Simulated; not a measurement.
# Counting the atoms in a cell of PbSe

Clausthalite (PbSe) in the cubic space group Fm3̄m, a = 6.134 Å. Cell and atoms were relaxed with PBE with D3(BJ) dispersion.

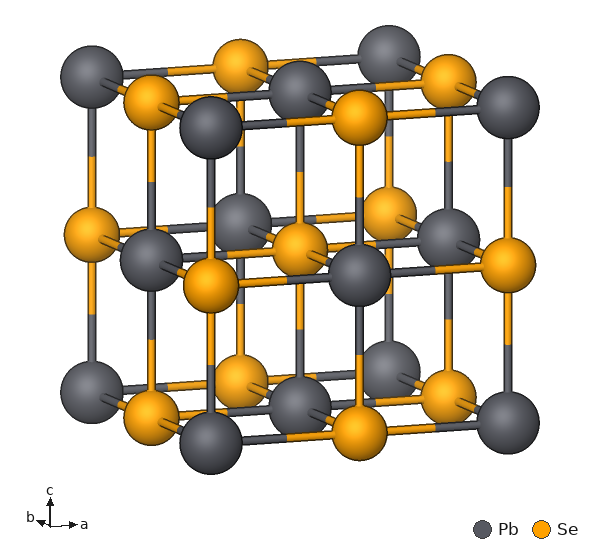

An atom on a face belongs half to this cell, one on an edge a quarter and one at a corner an eighth, since the neighbouring cells share it. That gives:

| element | place | drawn | share of each | atoms |
| --- | --- | --- | --- | --- |
| Pb | at a corner | 8 | 1/8 | 1 |
| Pb | on a face | 6 | 1/2 | 3 |
| Se | on an edge | 12 | 1/4 | 3 |
| Se | inside | 1 | 1 | 1 |

So the cell holds 4 Pb and 4 Se, which is four formula units of PbSe.

Its volume is 230.82 Å³ and the atoms in it weigh 1144.68 u, so the density is 1144.68 × 1.6605 / 230.82 = 8.23 g/cm³.

Run time: 1.4 s on 4 threads of Intel Xeon Platinum 8488C (Sapphire Rapids), shared host (cell relaxation, PBE+D3(BJ), PbSe, 2 atoms, k-mesh 10×10×10, cutoff 420 eV).
